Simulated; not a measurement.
# AsF (quintet): trial inputs and their diagnosis

2 inputs are run for AsF (quintet) as typed; the log has to tell whether the result can be used and what must change.

Method: the settings change from run to run; program: unnamed code, Gaussian basis.

17 further runs of the same task are left out: 6 that didn't finish, 11 set aside as unsound or not needed. Runs told in other sessions of the task aren't counted.

**1. What is computed**

The geometry is a PBE0/def2-TZVPD stationary point (not a proven minimum) of the parent state, kept for this charge and spin. No spin-orbit coupling is included. The filled d shell of As may be among the frozen orbitals whatever the setting's name suggests.

2 atoms, charge 0, spin multiplicity 5.

Atoms are counted from 1 here; the program's logs count them from 0.

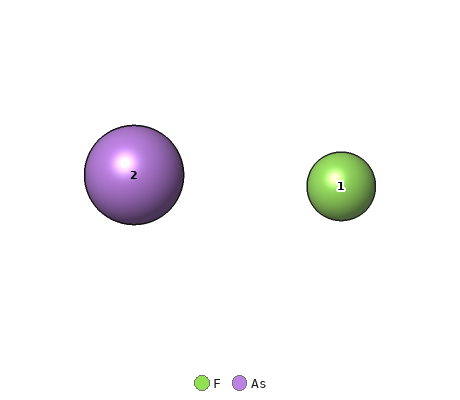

The structure; fluorine green, arsenic purple; atoms are numbered from 1 in the order of the file.

Geometry (Å):

```
F     0.00000    0.00000    0.00000
As    0.00000    0.00000    2.22740
```

**2. Attempt 1**

File in.yaml:

```yaml
crystal:
  periodic: [false, false, false]
  atoms:
    - {symbol: F, position_ang: [0.000000, 0.000000, 0.000000]}
    - {symbol: As, position_ang: [0.000000, 0.000000, 2.227400]}
basis:
  gaussian: {orbitals: "6-31G*"}
magnetization: {spin_polarized: false, initial_magnetization: 4}
hamiltonian: {xc: r2scan}
correlation: {method: sc_nevpt2, electrons: outside_noble_gas, active_space: {window: {electrons: 6, orbitals: 6}}}
```

Launch:

```
$ dft run in.yaml --threads 1 --pin off --events-out ev --progress --plain --max-ram 2393MiB
```

What it wrote:

```text
Error: invalid value for `correlation.active_space`: it starts from restricted Hartree–Fock orbitals; set hamiltonian.xc: hf without magnetization.spin_polarized
```

It took 0.03 s on 1 thread of Arm Neoverse V2, shared host.

**Diagnosis.** The run was refused. An active space is asked on a functional's orbitals. Fix: start from Hartree-Fock.

**3. Attempt 2**

File in.yaml:

```yaml
crystal:
  periodic: [false, false, false]
  atoms:
    - {symbol: F, position_ang: [0.050000, 0.050000, 2.277400]}
    - {symbol: As, position_ang: [0.000000, 0.000000, 2.227400]}
basis:
  gaussian: {orbitals: aug-cc-pVDZ}
magnetization: {spin_polarized: true, initial_magnetization: 4}
correlation: {method: mp2, electrons: outside_noble_gas}
accuracy: high
```

Same command.

What it wrote, shortened:

```text
Functional definition: HF
  name "HF"
  cite "Fock, Z. Phys. 61, 126 (1930) doi:10.1007/BF01340294"
  parent pbe
[...]
839 factors; integrals over basis functions are off by at most 4.3e-9 eV
[...]
mean field -36780.49613153 eV, -1351.6583021179 hartree, gradient 2.5e-8 eV, S^2 6.001910; 11 other end points of the search recorded, 0 dependent functions left out
15 core orbitals not correlated: weight in the atoms' cores, before any rotation towards them, 0.306 or more for the frozen orbitals, at most 0.268 for the correlated occupied ones
reference -36780.49613153 eV, -1351.6583021179 hartree; 8, 4 occupied and 36, 40 virtual orbitals, 839 factors
second order -1.76606112 eV of doubles, -0.00000000 eV of singles
Total energy: -36782.26219265 eV, -1351.7232036670 hartree
```

It took 11 s on 1 thread of Arm Neoverse V2, shared host.

**Diagnosis.** The run converged, which proves nothing about the input. One atom lies on top of another. The shortest distance is 0.09 Å, against 2.23 Å in the geometry of step 1. Its energy belongs to another geometry. Cure: restore its position.

**4. Summary**

```tsv
attempt	level	ended	cause	time
1	NEVPT2(6,6)/6-31G*	refused	an active space is asked on a functional's orbitals	0.03 s
2	MP2 on UHF/aug-cc-pVDZ	converged	one atom lies on top of another	11 s
```

1 refused, 1 converged. The input that converges on a wrong geometry or spin is the dangerous one: no error points at it, so geometry and ⟨S²⟩ have to be checked.
